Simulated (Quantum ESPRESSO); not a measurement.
# Infrared lines of KI

KI (space group Pm3̄m, No. 221), with a = 4.121 Å. The modes were computed with LDA in Quantum ESPRESSO (a plane-wave cutoff of 980 eV and 6 × 6 × 6 k-points), at the computed lattice constants. Each line is drawn with a width of 4 cm⁻¹, chosen for the plot; the lines are those of transverse modes, and the longitudinal ones of polar modes lie higher.

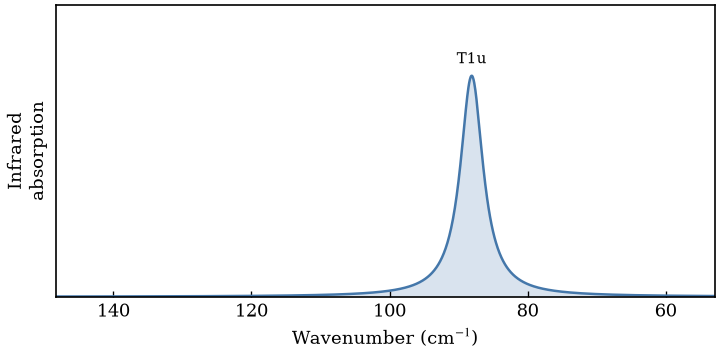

With two atoms in the primitive cell there are 3 optical modes. The two transverse ones lie at 88.1 cm⁻¹; the longitudinal one is lifted by its electric field.

This is not the usual form of KI, which has the space group Fm3̄m.

Measured cost of this study's runs, whether or not they are used above (LDA, KI, 2 atoms, k-mesh 6×6×6, cutoff 72 Ry), on shared hosts:

| program | run | hardware | wall time |
| --- | --- | --- | --- |
| Quantum ESPRESSO's pw.x | SCF | 2 MPI ranks of Intel Xeon Platinum 8375C at 2.90GHz (Ice Lake) | 8.8 s |
| Quantum ESPRESSO's ph.x | phonons by linear response | 2 MPI ranks of Intel Xeon Platinum 8375C at 2.90GHz (Ice Lake) | 6.2 min |
| Quantum ESPRESSO's dynmat.x | zone-centre modes, IR and Raman | 1 thread of Intel Xeon Platinum 8375C at 2.90GHz (Ice Lake) | 0.58 s |

Each time is that of one step. Some steps read the files of earlier runs, which need not all be listed here.

[This study's Quantum ESPRESSO runs used a patched development version (8.0dev).]
